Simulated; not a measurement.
# NaLaS₂ seen along its three axes

NaLaS₂ in the tetragonal space group P4/mmm, a = 4.105 Å and c = 5.564 Å. Cell and atoms were relaxed with LDA.

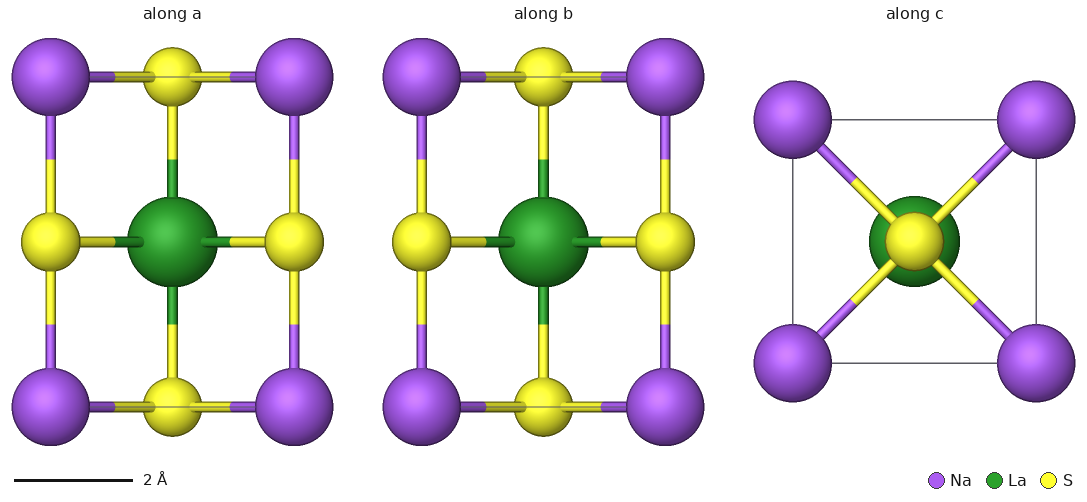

Down c the outline of the cell is a square, 4.11 Å on a side. The other two views show the cell's height c = 5.56 Å.

Atoms that lie behind one another merge in such a view: the 15 balls drawn show at 9 places down a, 9 places down b and 5 places down c.

The structure is taken as given: this run doesn't tell whether it is the form that the compound takes at room conditions.

Run time: 15 s on 2 threads of Arm Neoverse V2, shared host (cell relaxation, LDA, NaLaS2, 4 atoms, k-mesh 10×10×6, cutoff 420 eV).
